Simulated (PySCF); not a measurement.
## Single-point calculation of W

System: W (1 atom in the cell).
Method: Kohn-Sham DFT of a periodic cell in Gaussian orbitals, PBE, DZVP-MOLOPT-SR/GTH-PBE, no spin polarisation (PySCF 2.14.0).

The structure derives from an entry of the Crystallography Open Database. Its volume is 1.06 times that of the source entry. It belongs to a series of runs on one base structure; here: volume scaled by 1.06.

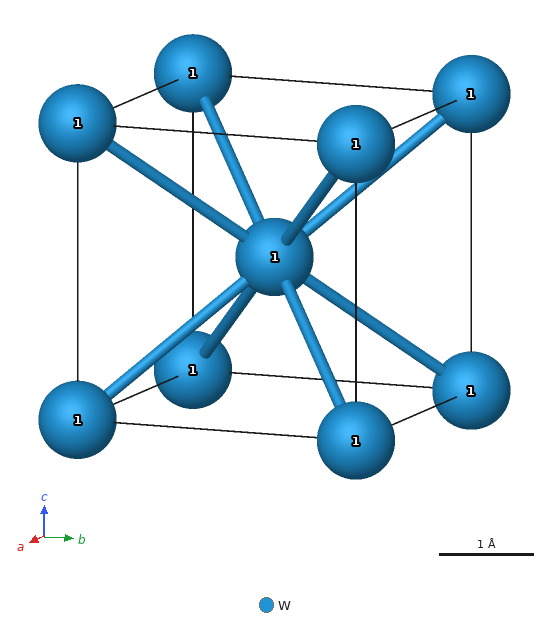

**Figure 1.** The structure (ball-and-stick view of the cell 2 times as large as that of the calculation, set on its symmetry axes, seen slightly off an axis; atoms are numbered from 1 in the order of the input). An atom can appear more than once, as a periodic image.

Summary:

```json
{"quantity": "outcome", "value": "converged"}
{"quantity": "space group (tolerance 0.01 Å)", "value": "Im-3m (229)"}
{"quantity": "electrons treated", "value": "14"}
{"quantity": "free energy", "value": "−1857.1686 eV"}
{"quantity": "total energy", "value": "−1857.1659 eV"}
{"quantity": "Fermi energy", "value": "20.710 eV"}
{"quantity": "gap on the k-point mesh", "value": "none (metallic)"}
{"quantity": "hardware", "value": "4 threads of AMD EPYC (Zen 3), 189 GiB of memory available, shared host"}
{"quantity": "wall time", "value": "80 s (CPU time 4.4 min)"}
{"quantity": "peak memory", "value": "0.93 GiB"}
```

Points of doubt noted for this run: coarse mesh. Spin–orbit coupling is left out, which matters for W. The k-point mesh is coarse for a cell of this size, so the results may not be converged.

The input:
```python
import json
import numpy as np
from pyscf.pbc import gto, scf, dft, df
from pyscf.pbc.tools import pyscf_ase
from ase.io import read

atoms = read('POSCAR')
cell = pyscf_ase.cell_from_ase(atoms)
cell.basis = 'DZVP-MOLOPT-SR-GTH-q14'
cell.pseudo = 'GTH-PBE-q14'
cell.ke_cutoff = 93  # hartree
cell.exp_to_discard = 0.02
cell.precision = 1e-08
cell.max_memory = 5880  # MB
cell.verbose = 4
cell.build()

res = {}
kpts = cell.make_kpts([5, 5, 5])
mf = dft.KRKS(cell, kpts, xc='pbe')
mf = mf.multigrid_numint()
mf = mf.smearing(sigma=0.00183747, method='fermi')  # hartree
mf.conv_tol = 1e-07
mf.max_cycle = 60

atoms.calc = pyscf_ase.PySCF(method=mf)
print('ASE energy = %.8f eV' % atoms.get_potential_energy())
mf = atoms.calc.method_scan
res.update(converged=bool(mf.converged), e_tot=mf.e_tot, nelec=cell.nelectron, nao=cell.nao, mesh=list(map(int, cell.mesh)), a=cell.lattice_vectors().tolist(), coords=cell.atom_coords().tolist(),
           mo_energy=[np.real(x).tolist() for x in mf.mo_energy], mo_occ=[np.real(x).tolist() for x in mf.mo_occ])
res.update(e_free=mf.e_free, e_zero=mf.e_zero)
res.update(kpts=cell.get_scaled_kpts(kpts).tolist())
res['parts'] = {k: float(np.real(v)) for k, v in mf.scf_summary.items() if np.isscalar(v)}
json.dump(res, open('results.json', 'w'))
if not mf.converged:
    raise SystemExit('SCF not converged')

print('levels (eV)')
for i, kp in enumerate(res['kpts'][:40]):
    print('k %7.4f %7.4f %7.4f  ' % tuple(kp), ' '.join('%.3f' % (x * 27.211386) for x in res['mo_energy'][i][:12]))

# Mulliken populations
dm, s = np.asarray(mf.make_rdm1()), np.asarray(mf.get_ovlp())
sites = cell.aoslice_by_atom()[:, 2:]
tot = np.einsum('kij,kji->i', dm, s).real / len(kpts)
res['mulliken'] = [cell.atom_charge(i) - tot[a0:a1].sum() for i, (a0, a1) in enumerate(sites)]
print('Mulliken charges', np.round(res['mulliken'], 5))
res['done'] = True
json.dump(res, open('results.json', 'w'))
```

File POSCAR:
```
W
1.0
   -1.6133792515      1.6133792515      1.6133792515
    1.6133792515     -1.6133792515      1.6133792515
    1.6133792515      1.6133792515     -1.6133792515
W
1
Direct
    0.0000000000      0.0000000000      0.0000000000
```

Run as:
```bash
OMP_NUM_THREADS=4 python -u run.py > log
```

The program's output:
```
Discarded 0 diffused primitive functions, 0 contracted functions

PySCF version 2.14.0

[INPUT] verbose = 4
[INPUT] num. atoms = 1
[INPUT] num. electrons = 14
[INPUT] charge = 0
[INPUT] spin (= nelec alpha-beta = 2S) = 0
[INPUT] symmetry False subgroup None
[INPUT] Mole.unit = angstrom
[INPUT] Symbol           X                Y                Z      unit          X                Y                Z       unit  Magmom
[INPUT]  1 W      0.000000000000   0.000000000000   0.000000000000 AA    0.000000000000   0.000000000000   0.000000000000 Bohr   0.0

nuclear repulsion = -58.4885239105791
number of shells = 4
number of NR pGTOs = 96
number of NR cGTOs = 26
basis = DZVP-MOLOPT-SR-GTH-q14
ecp = {}
lattice vectors  a1 [-3.048844920, 3.048844920, 3.048844920]
                 a2 [3.048844920, -3.048844920, 3.048844920]
                 a3 [3.048844920, 3.048844920, -3.048844920]
dimension = 3
low_dim_ft_type = None
Cell volume = 113.362
exp_to_discard = 0.02
rcut = 29.259041624848397 (nimgs = [7 7 7])
precision = 1e-08
pseudo = GTH-PBE-q14
ke_cutoff = 93
    = [25 25 25] mesh (15625 PWs)
Create scanner for <class 'pyscf.pbc.scf.smearing.SmearingKRKS'>
Set new lattice vectors
[[-1.61337925  1.61337925  1.61337925]
 [ 1.61337925 -1.61337925  1.61337925]
 [ 1.61337925  1.61337925 -1.61337925]]
New geometry
   1 W      0.000000000000   0.000000000000   0.000000000000 AA    0.000000000000   0.000000000000   0.000000000000 Bohr
Discarded 0 diffused primitive functions, 0 contracted functions

******** <class 'pyscf.scf.hf.SmearingKRKS_Scanner'> ********
method = SmearingKRKS_Scanner
initial guess = minao
damping factor = 0
level_shift factor = 0
DIIS = <class 'pyscf.scf.diis.CDIIS'>
diis_start_cycle = 1
diis_space = 8
diis_damp = 0
SCF conv_tol = 1e-07
SCF conv_tol_grad = None
SCF max_cycles = 60
direct_scf = True
direct_scf_tol = 1e-13

******** PBC SCF flags ********
N kpts = 125
Exchange divergence treatment (exxdiv) = ewald
    madelung (= occupied orbital energy shift) = 0.1193643345113895
    Total energy shift due to Ewald probe charge = -1/2 * Nelec*madelung = -0.83555034158
Smearing method = fermi
DF object = <pyscf.pbc.df.fft.FFTDF object>
XC functionals = pbe
small_rho_cutoff = 0
Uniform grid, mesh = [25 25 25]
Set gradient conv threshold to 0.000316228
nelec by numeric integration = 14.000000000523103
init E= -67.8097959409538
    sigma = 0.00183747  Optimized mu = 0.822673558424  entropy = 0.0562849095039
nelec by numeric integration = 14.00000000000002
    Total E(T) = -68.1850027849036  Free energy = -68.1851062067363  E0 = -68.18505449582
cycle= 1 E= -68.1850027849036  delta_E= -0.375  |g|= 4.33  |ddm|=   45
    sigma = 0.00183747  Optimized mu = 0.745637059687  entropy = 0.297660672338
nelec by numeric integration = 14.000000000000012
    Total E(T) = -68.2174674161506  Free energy = -68.2180143587062  E0 = -68.2177408874284
cycle= 2 E= -68.2174674161506  delta_E= -0.0325  |g|= 2.79  |ddm|=   35
    sigma = 0.00183747  Optimized mu = 0.761942794867  entropy = 0.0552896675769
nelec by numeric integration = 14.000000000000016
    Total E(T) = -68.2495762115253  Free energy = -68.2496778046308  E0 = -68.249627008078
cycle= 3 E= -68.2495762115253  delta_E= -0.0321  |g|= 0.0578  |ddm|= 13.6
    sigma = 0.00183747  Optimized mu = 0.761098157424  entropy = 0.0552536689001
nelec by numeric integration = 14.000000000000016
    Total E(T) = -68.249587345827  Free energy = -68.249688872786  E0 = -68.2496381093065
cycle= 4 E= -68.249587345827  delta_E= -1.11e-05  |g|= 0.00144  |ddm|= 0.239
    sigma = 0.00183747  Optimized mu = 0.761092865036  entropy = 0.0552518676079
nelec by numeric integration = 14.000000000000016
    Total E(T) = -68.2495873580508  Free energy = -68.2496888817  E0 = -68.2496381198754
cycle= 5 E= -68.2495873580508  delta_E= -1.22e-08  |g|= 1.18e-05  |ddm|= 0.00813
    sigma = 0.00183747  Optimized mu = 0.76109303853  entropy = 0.0552518866915
nelec by numeric integration = 14.000000000000018
    Total E(T) = -68.2495873580162  Free energy = -68.2496888817004  E0 = -68.2496381198583
Extra cycle  E= -68.2495873580162  delta_E= 3.47e-11  |g|= 8.18e-06  |ddm|= 0.000117
converged SCF energy = -68.2495873580162
ASE energy = -1857.16586730 eV
levels (eV)
k  0.0000  0.0000  0.0000   -52.949 -17.086 -17.086 -17.086 11.904 20.080 20.080 20.080 23.404 23.404 37.281 37.281
k  0.0000 -0.0000  0.2000   -52.912 -17.466 -17.209 -17.087 13.525 19.199 19.634 21.736 22.700 23.464 37.913 38.608
k  0.0000 -0.0000  0.4000   -52.853 -18.045 -17.402 -17.090 15.281 18.076 20.590 23.288 23.978 25.734 32.802 34.859
k -0.0000  0.0000  0.6000   -52.853 -18.045 -17.402 -17.090 15.281 18.076 20.590 23.288 23.978 25.734 32.802 34.859
k  0.0000 -0.0000  0.8000   -52.912 -17.466 -17.209 -17.087 13.525 19.199 19.634 21.736 22.700 23.464 37.913 38.608
k  0.0000  0.2000 -0.0000   -52.912 -17.466 -17.209 -17.087 13.525 19.199 19.634 21.736 22.700 23.464 37.913 38.608
k  0.0000  0.2000  0.2000   -52.865 -17.853 -17.377 -17.170 15.739 18.416 18.853 22.538 24.068 25.214 34.568 37.035
k -0.0000  0.2000  0.4000   -52.835 -18.014 -17.580 -17.193 16.411 18.121 19.805 23.112 24.420 28.962 29.897 34.241
k -0.0000  0.2000  0.6000   -52.865 -17.853 -17.377 -17.170 15.739 18.416 18.853 22.538 24.068 25.214 34.568 37.035
k  0.0000  0.2000  0.8000   -52.912 -17.466 -17.209 -17.088 13.525 19.199 19.634 21.736 22.700 23.464 37.913 38.608
k  0.0000  0.4000 -0.0000   -52.853 -18.045 -17.402 -17.090 15.281 18.076 20.590 23.288 23.978 25.734 32.802 34.859
k -0.0000  0.4000  0.2000   -52.835 -18.014 -17.580 -17.193 16.411 18.121 19.805 23.112 24.420 28.962 29.897 34.241
k  0.0000  0.4000  0.4000   -52.835 -18.014 -17.580 -17.193 16.411 18.121 19.805 23.112 24.420 28.962 29.897 34.241
k  0.0000  0.4000  0.6000   -52.853 -18.045 -17.402 -17.090 15.281 18.076 20.590 23.288 23.978 25.734 32.802 34.859
k -0.0000  0.4000  0.8000   -52.865 -17.853 -17.377 -17.170 15.739 18.416 18.853 22.538 24.068 25.214 34.568 37.035
k -0.0000  0.6000  0.0000   -52.853 -18.045 -17.402 -17.090 15.281 18.076 20.590 23.288 23.978 25.734 32.802 34.859
k -0.0000  0.6000  0.2000   -52.865 -17.853 -17.377 -17.170 15.739 18.416 18.853 22.538 24.068 25.214 34.568 37.035
k -0.0000  0.6000  0.4000   -52.853 -18.045 -17.402 -17.090 15.281 18.076 20.590 23.288 23.978 25.734 32.802 34.859
k -0.0000  0.6000  0.6000   -52.835 -18.014 -17.580 -17.193 16.411 18.121 19.805 23.112 24.420 28.962 29.897 34.241
k  0.0000  0.6000  0.8000   -52.835 -18.014 -17.580 -17.193 16.411 18.121 19.805 23.112 24.420 28.962 29.897 34.241
k  0.0000  0.8000 -0.0000   -52.912 -17.466 -17.209 -17.087 13.525 19.199 19.634 21.736 22.700 23.464 37.913 38.608
k  0.0000  0.8000  0.2000   -52.912 -17.466 -17.209 -17.088 13.525 19.199 19.634 21.736 22.700 23.464 37.913 38.608
k -0.0000  0.8000  0.4000   -52.865 -17.853 -17.377 -17.170 15.739 18.416 18.853 22.538 24.068 25.214 34.568 37.035
k  0.0000  0.8000  0.6000   -52.835 -18.014 -17.580 -17.193 16.411 18.121 19.805 23.112 24.420 28.962 29.897 34.241
k  0.0000  0.8000  0.8000   -52.865 -17.853 -17.377 -17.170 15.739 18.416 18.853 22.538 24.068 25.214 34.568 37.035
k  0.2000  0.0000 -0.0000   -52.912 -17.466 -17.209 -17.087 13.525 19.199 19.634 21.736 22.700 23.464 37.913 38.608
k  0.2000 -0.0000  0.2000   -52.865 -17.853 -17.377 -17.170 15.739 18.416 18.853 22.538 24.068 25.214 34.568 37.035
k  0.2000 -0.0000  0.4000   -52.835 -18.014 -17.580 -17.193 16.411 18.121 19.805 23.112 24.420 28.962 29.897 34.241
k  0.2000 -0.0000  0.6000   -52.865 -17.853 -17.377 -17.170 15.739 18.416 18.853 22.538 24.068 25.214 34.568 37.035
k  0.2000 -0.0000  0.8000   -52.912 -17.466 -17.209 -17.088 13.525 19.199 19.634 21.736 22.700 23.464 37.913 38.608
k  0.2000  0.2000 -0.0000   -52.865 -17.853 -17.377 -17.170 15.739 18.416 18.853 22.538 24.068 25.214 34.568 37.035
k  0.2000  0.2000  0.2000   -52.841 -17.880 -17.442 -17.442 18.025 18.025 18.201 24.096 24.096 29.178 30.755 34.380
k  0.2000  0.2000  0.4000   -52.841 -17.880 -17.442 -17.442 18.025 18.025 18.201 24.096 24.096 29.178 30.755 34.380
k  0.2000  0.2000  0.6000   -52.865 -17.853 -17.377 -17.170 15.739 18.416 18.853 22.538 24.068 25.214 34.568 37.035
k  0.2000  0.2000  0.8000   -52.879 -17.517 -17.337 -17.337 14.985 19.785 20.259 20.259 21.647 24.437 39.456 39.875
k  0.2000  0.4000 -0.0000   -52.835 -18.014 -17.580 -17.193 16.411 18.121 19.805 23.112 24.420 28.962 29.897 34.241
k  0.2000  0.4000  0.2000   -52.841 -17.880 -17.442 -17.442 18.025 18.025 18.201 24.096 24.096 29.178 30.755 34.380
k  0.2000  0.4000  0.4000   -52.835 -18.014 -17.580 -17.193 16.411 18.121 19.805 23.112 24.420 28.962 29.897 34.241
k  0.2000  0.4000  0.6000   -52.825 -17.955 -17.541 -17.360 16.569 18.289 19.764 21.488 25.328 25.576 33.215 37.187
k  0.2000  0.4000  0.8000   -52.825 -17.955 -17.541 -17.360 16.569 18.289 19.764 21.488 25.328 25.576 33.215 37.187
Mulliken charges [-0.]
```
